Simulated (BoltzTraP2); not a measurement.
# WS₂: the thermopower peaks and the band gap

Tungstenite (WS₂) in the hexagonal space group P6₃/mmc, with a = 3.180 Å and c = 12.500 Å. Bands from the unnamed code with LDA, interpolated and summed by BoltzTraP2 with a constant relaxation time.

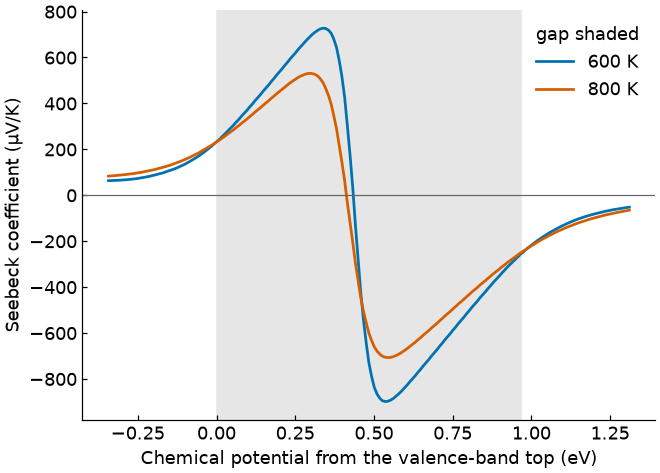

At 600 K S reaches 727 µV/K on the hole side of the gap and −899 µV/K on the electron side. It passes through zero at 0.43 eV, where the parts of holes and electrons cancel, close to the middle of the gap. The rule of Goldsmid and Sharp, E_g ≈ 2e|S|T at the largest |S|, gives 1.08 eV; the gap of these bands is 0.97 eV. LDA tends to make gaps too small, and the peaks with them. Spin–orbit coupling is left out; it would split the bands at the edges, which can change the curves for holes most.

Values given without a source come from calculations.

Wall times in the study that this comes from, which may hold more runs than are used here (LDA, WS2, 6 atoms, dense mesh 18×18×4), all on 4 threads of AMD EPYC 9R45 (Zen 5), shared host:

| program | run | k-mesh | cutoff | wall time |
| --- | --- | --- | --- | --- |
| unnamed code | SCF, dense-mesh levels and bands, from a saved state | 12×12×4 | 420 eV | 3 s |
| BoltzTraP2 | BoltzTraP2 interpolation and integration | – | – | 2.9 s |

Each time is that of one step. Some steps read the files of earlier runs, which need not all be listed here.
